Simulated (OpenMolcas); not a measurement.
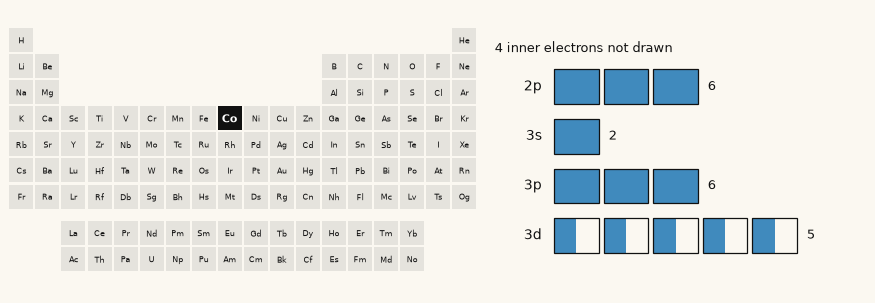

Left, the place of cobalt in the periodic table; right, the outer shells of the leading configuration of the lowest level: a box for each of the 2l + 1 orbitals, shaded by the share of the shell that is filled, with the electron count at the right.

## Multiconfigurational calculation for Co⁴⁺ (part 1 of 2)

System: Co⁴⁺, among 3 point charges of −1.5 e at 1.88 Å, trigonal planar (D3h), whose field is part of the energies.
Method: state-averaged CASSCF, active space 5 electrons in the shell 3d, basis ANO-RCC-VDZP, DKH2 scalar Hamiltonian, spin-orbit coupling by RASSI with atomic mean-field integrals (OpenMolcas).

### Input
```
&GATEWAY
Coord
1

Co 0.0 0.0 0.0
Basis=ANO-RCC-VDZP
Group=NoSym
NoMove
AngMom=0.0 0.0 0.0
AMFI
XField
3 Angstrom 0
1.880000 0.000000 0.000000 -1.500000
-0.940000 1.628128 0.000000 -1.500000
-0.940000 -1.628128 0.000000 -1.500000
&SEWARD
&RASSCF
FileOrb=start.orb
Symmetry=1
Spin=6
nActEl=5 0 0
Inactive=9
Ras2=5
CIRoot=1 1 1
SDav=1
CIMx=300
Iter=120 100
PrWF=0.3
OrbListing=Nothing
MaxOrb=0
>>> COPY $Project.JobIph JOB001
&RASSCF
FileOrb=start.orb
Symmetry=1
Spin=4
nActEl=5 0 0
Inactive=9
Ras2=5
CIRoot=24 24 1
SDav=24
CIMx=300
Iter=120 100
PrWF=0.3
OrbListing=Nothing
MaxOrb=0
>>> COPY $Project.JobIph JOB002
&RASSCF
FileOrb=start.orb
Symmetry=1
Spin=2
nActEl=5 0 0
Inactive=9
Ras2=5
CIRoot=75 75 1
SDav=75
CIMx=300
Iter=120 100
PrWF=0.3
OrbListing=Nothing
MaxOrb=0
>>> COPY $Project.JobIph JOB003
&RASSI
NrOfJobIphs=3 1 24 75
1
1 2 3 4 5 6 7 8 9 10 11 12 13 14 15 16 17 18 19 20 21 22 23 24
1 2 3 4 5 6 7 8 9 10 11 12 13 14 15 16 17 18 19 20 21 22 23 24 25 26 27
28 29 30 31 32 33 34 35 36 37 38 39 40 41 42 43 44 45 46 47 48 49 50 51
52 53 54 55 56 57 58 59 60 61 62 63 64 65 66 67 68 69 70 71 72 73 74 75
IphNames
JOB001
JOB002
JOB003
EJob
SpinOrbit
DIPRint=1.0
SOCoupling=1000.0
Subsets=2
Property=9
'ANGMOM' 1 'ANGMOM' 2 'ANGMOM' 3 'MLTPL  1' 1 'MLTPL  1' 2 'MLTPL  1' 3
'AMFI' 1 'AMFI' 2 'AMFI' 3
SOProperty=3
'ANGMOM' 1 'ANGMOM' 2 'ANGMOM' 3
```

The file start.orb holds starting orbitals from an earlier step. A driver script formed the levels outside the program, from RASSI's spin-orbit matrix and the active-space energies, averaged over the components of each term or state.

Command:
```bash
OMP_NUM_THREADS=1 MOLCAS_MEM=1689 MOLCAS_PROJECT=a pymolcas a.inp > a.log  # once for each step of the input, in one work folder
```

### The program's output (extracts)
```
--- SEWARD ---
Basis set label: CO.ANO-RCC...5S4P2D1F.

      Electronic valence basis set:
      ------------------
      Associated Effective Charge  27.000000 au
      Associated Actual Charge     27.000000 au
      Nuclear Model: Point charge

      Shell  nPrim  nBasis  Cartesian Spherical Contaminant
         s      21       5        X
         p      15       4        X
         d      10       2                 X
         f       6       1                 X
                  Relativistic Douglas-Kroll-Hess integrals:
                    - DKH order of Hamiltonian: 2
                    - DKH order of Properties : 0
                  Atomic mean-field integrals
--- RASSCF ---
Wave function specifications:
      -----------------------------

      Number of closed shell electrons          18
      Number of electrons in active shells       5
      Max number of holes in RAS1 space          0
      Max nr of electrons in RAS3 space          0
      Number of inactive orbitals                9
      Number of active orbitals                  5
      Number of secondary orbitals              20
      Spin quantum number                      2.5
      State symmetry                             1
Orbital specifications:
      -----------------------

      Symmetry species                           1
                                                 a
      Frozen orbitals                            0
      Inactive orbitals                          9
      Active orbitals                            5
      RAS1 orbitals                              0
      RAS2 orbitals                              5
      RAS3 orbitals                              0
      Secondary orbitals                        20
      Deleted orbitals                           0
      Number of basis functions                 34
      Number of CSFs                             1
      Number of root(s) required                 1
      Iter CI   SX   CI       RASSCF       Energy    max ROT     max BLB   max BLB  Level Ln srch  Step   QN
          iter iter root      energy       change     param      element    value   shift minimum  type update
 Nr of preliminary CI iterations:   1
      Total energies have been shifted. Add                -1000.00 au
        1   1    7    1  -392.33374117    0.00E+00  -2.24E-01*   7  20 1 -7.29E-01*  0.00   0.00    SX    NO
        2   1    7    1  -393.07326333   -7.40E-01* -2.81E-02    9  22 1  3.26E-01*  0.00   0.00    SX    NO
        3   1    6    1  -393.09838641   -2.51E-02* -2.47E-02    7  20 1 -5.60E-02*  0.00   0.00    SX    NO
        4   1    6    1  -393.10168495   -3.30E-03* -1.15E-02    9  22 1  4.02E-02*  0.00   0.00    SX    NO
        5   1    6    1  -393.10249150   -8.07E-04*  4.02E-03    7  20 1 -1.96E-02*  0.00   0.65    QN   YES
        6   1    5    1  -393.10280505   -3.14E-04* -1.25E-04   12  25 1  3.21E-04*  0.00   1.03    QN   YES
        7   1    4    1  -393.10280526   -2.10E-07*  1.17E-05    9  22 1  2.22E-05   0.00   1.01    QN   YES
        8   1    3    1  -393.10280526   -7.39E-10   3.70E-06    7  14 1  6.57E-06   0.00   1.08    QN   YES
      Convergence after  8 iterations
        9   1    3    1  -393.10280526   -6.21E-11   3.70E-06    9  22 1 -1.83E-06   0.00   1.08    QN   YES
      Natural orbitals and occupation numbers for root  1
      sym 1:   1.000000   1.000000   1.000000   1.000000   1.000000
::    RASSCF root number  1 Total energy:  -1393.10280526
--- RASSCF ---
Wave function specifications:
      -----------------------------

      Number of closed shell electrons          18
      Number of electrons in active shells       5
      Max number of holes in RAS1 space          0
      Max nr of electrons in RAS3 space          0
      Number of inactive orbitals                9
      Number of active orbitals                  5
      Number of secondary orbitals              20
      Spin quantum number                      1.5
      State symmetry                             1
Orbital specifications:
      -----------------------

      Symmetry species                           1
                                                 a
      Frozen orbitals                            0
      Inactive orbitals                          9
      Active orbitals                            5
      RAS1 orbitals                              0
      RAS2 orbitals                              5
      RAS3 orbitals                              0
      Secondary orbitals                        20
      Deleted orbitals                           0
      Number of basis functions                 34
      Number of CSFs                            24
      Number of root(s) required                24
      Iter CI   SX   CI       RASSCF       Energy    max ROT     max BLB   max BLB  Level Ln srch  Step   QN
          iter iter root      energy       change     param      element    value   shift minimum  type update
 Nr of preliminary CI iterations:   1
      Total energies have been shifted. Add                -1000.00 au
        1   1    6    0  -392.85787335    0.00E+00   1.38E-02   10  23 1 -2.54E-02*  0.00   0.00    SX    NO
        2   1    6    0  -392.85898941   -1.12E-03* -4.89E-03    8  21 1 -2.04E-02*  0.00   0.00    SX    NO
        3   1    6    0  -392.85915903   -1.70E-04* -2.79E-03    9  20 1  8.55E-03*  0.00   0.00    SX    NO
        4   1    6    0  -392.85920309   -4.41E-05* -1.43E-03    8  21 1 -4.67E-03*  0.00   0.00    SX    NO
        5   1    5    0  -392.85921512   -1.20E-05* -4.91E-04    8  21 1  2.42E-03*  0.00   0.66    QN   YES
        6   1    3    0  -392.85921961   -4.49E-06*  8.53E-07    9  20 1  3.30E-06   0.00   1.00    QN   YES
        7   1    2    0  -392.85921961   -1.30E-11  -1.75E-07    8  10 1  2.44E-07   0.00   1.00    QN   YES
      Convergence after  7 iterations
        8   1    2    0  -392.85921961   -4.55E-12  -1.75E-07   12  16 1  7.21E-08   0.00   1.00    QN   YES
      Natural orbitals and occupation numbers for root  1
      sym 1:   1.000000   1.160238   0.839762   1.160238   0.839762
      Natural orbitals and occupation numbers for root  2
      sym 1:   1.000000   1.160253   0.839747   1.160253   0.839747
      Natural orbitals and occupation numbers for root  3
      sym 1:   1.188941   1.000000   1.000000   1.000000   0.811059
::    RASSCF root number  1 Total energy:  -1392.91376392
::    RASSCF root number  2 Total energy:  -1392.91375395
::    RASSCF root number  3 Total energy:  -1392.91319785
::    RASSCF root number  4 Total energy:  -1392.91319785
::    RASSCF root number  5 Total energy:  -1392.91208436
::    RASSCF root number  6 Total energy:  -1392.91208436
::    RASSCF root number  7 Total energy:  -1392.91133364
::    RASSCF root number  8 Total energy:  -1392.90917961
::    RASSCF root number  9 Total energy:  -1392.90917961
::    RASSCF root number 10 Total energy:  -1392.88896357
::    RASSCF root number 11 Total energy:  -1392.88896357
::    RASSCF root number 12 Total energy:  -1392.87953327
::    RASSCF root number 13 Total energy:  -1392.86955226
::    RASSCF root number 14 Total energy:  -1392.86955226
::    RASSCF root number 15 Total energy:  -1392.86228514
::    RASSCF root number 16 Total energy:  -1392.85768957
::    RASSCF root number 17 Total energy:  -1392.85768957
::    RASSCF root number 18 Total energy:  -1392.78148470
::    RASSCF root number 19 Total energy:  -1392.77797109
::    RASSCF root number 20 Total energy:  -1392.77797109
::    RASSCF root number 21 Total energy:  -1392.77672845
::    RASSCF root number 22 Total energy:  -1392.77672536
::    RASSCF root number 23 Total energy:  -1392.77419281
::    RASSCF root number 24 Total energy:  -1392.77419281
--- RASSCF ---
Wave function specifications:
      -----------------------------

      Number of closed shell electrons          18
      Number of electrons in active shells       5
      Max number of holes in RAS1 space          0
      Max nr of electrons in RAS3 space          0
      Number of inactive orbitals                9
      Number of active orbitals                  5
      Number of secondary orbitals              20
      Spin quantum number                      0.5
      State symmetry                             1
Orbital specifications:
      -----------------------

      Symmetry species                           1
                                                 a
      Frozen orbitals                            0
      Inactive orbitals                          9
      Active orbitals                            5
      RAS1 orbitals                              0
      RAS2 orbitals                              5
      RAS3 orbitals                              0
      Secondary orbitals                        20
      Deleted orbitals                           0
      Number of basis functions                 34
      Number of CSFs                            75
      Number of root(s) required                75
      Iter CI   SX   CI       RASSCF       Energy    max ROT     max BLB   max BLB  Level Ln srch  Step   QN
          iter iter root      energy       change     param      element    value   shift minimum  type update
 Nr of preliminary CI iterations:   1
      Total energies have been shifted. Add                -1000.00 au
        1   1    6    0  -392.71388209    0.00E+00   8.25E-03   11  24 1 -1.52E-02*  0.00   0.00    SX    NO
        2   1    6    0  -392.71429264   -4.11E-04* -2.88E-03    9  20 1 -1.24E-02*  0.00   0.00    SX    NO
        3   1    6    0  -392.71435409   -6.15E-05*  1.66E-03    9  20 1  5.14E-03*  0.00   0.00    SX    NO
        4   1    5    0  -392.71437001   -1.59E-05* -8.44E-04    9  20 1 -2.82E-03*  0.00   0.00    SX    NO
        5   1    5    0  -392.71437433   -4.32E-06* -2.90E-04    9  20 1  1.45E-03*  0.00   0.66    QN   YES
        6   1    3    0  -392.71437593   -1.60E-06*  3.95E-07   11  24 1 -9.96E-07   0.00   1.00    QN   YES
        7   1    2    0  -392.71437593    6.82E-13   1.61E-08    7  22 1 -1.19E-07   0.00   0.25    QN   YES
      Convergence after  7 iterations
        8   1    2    0  -392.71437593   -3.64E-12   1.61E-08    7  22 1 -4.47E-08   0.00   0.25    QN   YES
      Natural orbitals and occupation numbers for root  1
      sym 1:   1.154160   0.999569   0.902264   1.153290   0.790717
      Natural orbitals and occupation numbers for root  2
      sym 1:   0.790717   1.153290   0.902263   1.154160   0.999570
      Natural orbitals and occupation numbers for root  3
      sym 1:   0.909236   1.095551   0.887381   1.086961   1.020871
::    RASSCF root number  1 Total energy:  -1392.83104062
::    RASSCF root number  2 Total energy:  -1392.83104062
::    RASSCF root number  3 Total energy:  -1392.83098612
::    RASSCF root number  4 Total energy:  -1392.83098612
::    RASSCF root number  5 Total energy:  -1392.83093337
::    RASSCF root number  6 Total energy:  -1392.83076521
::    RASSCF root number  7 Total energy:  -1392.83075829
::    RASSCF root number  8 Total energy:  -1392.82996998
::    RASSCF root number  9 Total energy:  -1392.82996998
::    RASSCF root number 10 Total energy:  -1392.82897754
::    RASSCF root number 11 Total energy:  -1392.82897754
::    RASSCF root number 12 Total energy:  -1392.82862133
::    RASSCF root number 13 Total energy:  -1392.82862133
::    RASSCF root number 14 Total energy:  -1392.79744388
::    RASSCF root number 15 Total energy:  -1392.79744388
::    RASSCF root number 16 Total energy:  -1392.79368556
::    RASSCF root number 17 Total energy:  -1392.79368555
::    RASSCF root number 18 Total energy:  -1392.79310766
::    RASSCF root number 19 Total energy:  -1392.79010032
::    RASSCF root number 20 Total energy:  -1392.79008052
::    RASSCF root number 21 Total energy:  -1392.78921177
::    RASSCF root number 22 Total energy:  -1392.78758603
::    RASSCF root number 23 Total energy:  -1392.78758603
::    RASSCF root number 24 Total energy:  -1392.78111057
::    RASSCF root number 25 Total energy:  -1392.78111057
::    RASSCF root number 26 Total energy:  -1392.77783549
::    RASSCF root number 27 Total energy:  -1392.77783549
::    RASSCF root number 28 Total energy:  -1392.77740916
::    RASSCF root number 29 Total energy:  -1392.77740268
::    RASSCF root number 30 Total energy:  -1392.77659992
--- RASSI ---
SPIN-FREE ENERGIES:
  (Shifted by EMIN (a.u.) =      -1393.1028052611)

 SF State       Relative EMIN(au)   Rel lowest level(eV)    D:o, cm**(-1)      L_eff

     1             0.0000000000        0.0000000000              0.0000         0.0
     2             0.1890413374        5.1440768490          41489.7778         4.0
     3             0.1890513125        5.1443482858          41491.9671         4.0
     4             0.1896074135        5.1594805629          41614.0172         4.0
     5             0.1896074135        5.1594805629          41614.0172         4.0
     6             0.1907209017        5.1897801208          41858.3996         4.0
     7             0.1907209017        5.1897801208          41858.3996         4.0
     8             0.1914716251        5.2102083459          42023.1643         4.0
     9             0.1936256515        5.2688223888          42495.9185         4.0
    10             0.1936256515        5.2688223888          42495.9185         4.0
    11             0.2138416907        5.8189288400          46932.8262         1.4
    12             0.2138416912        5.8189288555          46932.8264         1.4
    13             0.2232719929        6.0755404361          49002.5383         1.0
    14             0.2332529971        6.3471373984          51193.1156         2.1
    15             0.2332529976        6.3471374110          51193.1157         2.1
    16             0.2405201258        6.5448860421          52788.0659         2.0
    17             0.2451156872        6.6699376389          53796.6751         1.8
    18             0.2451156882        6.6699376670          53796.6753         1.8
    26             0.2717646370        7.3950925063          59645.4435         6.0
    27             0.2717646370        7.3950925063          59645.4435         6.0
    28             0.2718191385        7.3965755672          59657.4052         6.0
    29             0.2718191385        7.3965755672          59657.4052         6.0
    30             0.2718718890        7.3980109810          59668.9826         6.0
    31             0.2720400539        7.4025869807          59705.8905         6.0
    32             0.2720469676        7.4027751135          59707.4079         6.0
    33             0.2728352771        7.4242261078          59880.4219         6.0
    34             0.2728352771        7.4242261078          59880.4219         6.0
    35             0.2738277220        7.4512319090          60098.2383         6.0
    36             0.2738277220        7.4512319090          60098.2383         6.0
    37             0.2741839292        7.4609248001          60176.4168         6.0
    38             0.2741839318        7.4609248702          60176.4174         6.0
    39             0.3053613799        8.3093064529          67019.0763         2.4
    40             0.3053613814        8.3093064949          67019.0766         2.4
    41             0.3091197060        8.4115757157          67843.9335         2.2
    42             0.3091197060        8.4115757157          67843.9335         2.2
    43             0.3096975970        8.4273009306          67970.7659         2.0
    44             0.3127049388        8.5091348709          68630.8012         3.1
    45             0.3127247412        8.5096737206          68635.1473         3.1
    46             0.3135934876        8.5333135148          68825.8151         3.1
    47             0.3152192315        8.5775522599          69182.6246         2.9
Eigenvalues of complex Hamiltonian:
   -----------------------------------
  (Shifted by EMIN (a.u.) =      -1393.1028052611)

 SO State       Relative EMIN(au)   Rel lowest level(eV)    D:o, cm**(-1)     J-value
```

(Continued in part 2.) Outcome of the run: converged.

Run time: the OpenMolcas run behind this needed 28 s on one thread of Intel Xeon Platinum 8375C (Ice Lake). The host was shared, so the time is rough.
